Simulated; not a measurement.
## AlN (F-43m): refractive index against wavelength

The refractive index of AlN (F-43m) below the direct gap (4.19 eV on the mesh) is read from one computed spectrum, n = √(Re ε).

Symmetry: F-43m, No. 216, cubic system. The conventional cell has a = 4.368 Å, b = 4.368 Å, c = 4.368 Å, α = 90.00°, β = 90.00°, γ = 90.00°. Al on site a is surrounded by 4 N at 1.89 Å. Around N on site d lie 4 Al at 1.89 Å.

Method: PBE, independent particles, k-mesh 12×12×12 with interpolation inside its cells, Gaussian parameter 0.1 eV.

Launch of the response step: `dft run input.yaml --threads 4 --pin off --max-ram 8192MiB --backend cpu --events-out ev --progress --plain --runs-dir out`. The run took 3 s, on 4 threads of Arm Neoverse V2, with other jobs on the host.

```
wavelength (nm)  photon energy E (eV)       n
           1310                 0.946  2.1858
           1064                 1.165  2.1920
            850                 1.459       ?
            700                 1.771  2.2169
            633                 1.959  2.2272
            532                 2.331  2.2520
            450                 2.755  2.2886
```

In the single-oscillator model n² − 1 = E₀E_d/(E₀² − E²), so 1/(n² − 1) = E₀/E_d − E²/(E₀E_d) is linear in E².

Working, on the rows shown:

| x = E² (eV²) | y = 1/(n² − 1) |
| --- | --- |
| 0.895757 | 0.26471 |
| 1.35784 | 0.262821 |
| 3.13716 | 0.255451 |
| 3.83641 | 0.252498 |
| 5.43137 | 0.245609 |
| 7.59115 | 0.235978 |

Means: x̄ = 3.7083, ȳ = 0.25284. Σ(x − x̄)(y − ȳ) = -0.1363, Σ(x − x̄)² = 31.82. Slope = -0.1363 / 31.82 = -0.004283; intercept = ȳ − slope · x̄ = 0.26873. Turned back into n, the line misses the rows shown by at most 0.00092.

What does the fit predict for the withheld row, and how well does it do?

At x = 2.1276 the line gives y = 0.25962, that is 2.2027. The run gave 2.2025, so the interpolation is off by 0.00019, 0.2 % of the range in the table.

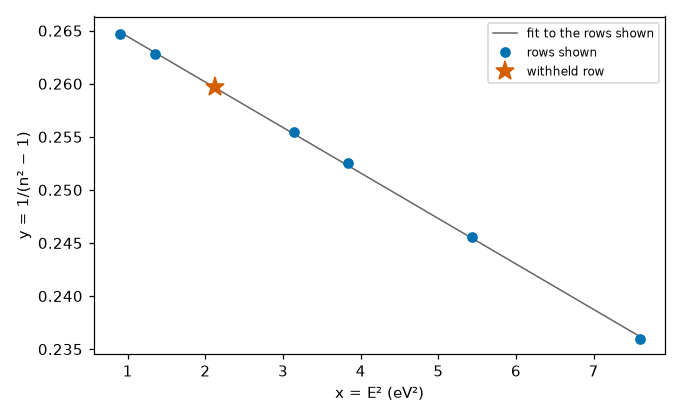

Refitted with all rows, the slope is -0.004286 and the intercept 0.26874. These give E₀ = √(intercept/−slope) = 7.92 eV and E_d = E₀/intercept = 29.5 eV; E₀ is 1.9 times the direct gap. The electronic limit at long wavelengths, without lattice vibrations, is n = √(1 + 1/intercept) = 2.173. Excitons are left out and so are local fields; PBE gaps are as a rule too small.

[Logs are printed without paths, hosts, clocks, repeated set-up lines and the standing remarks that a program may print on its own settings, such as how far it seeks lower states.]
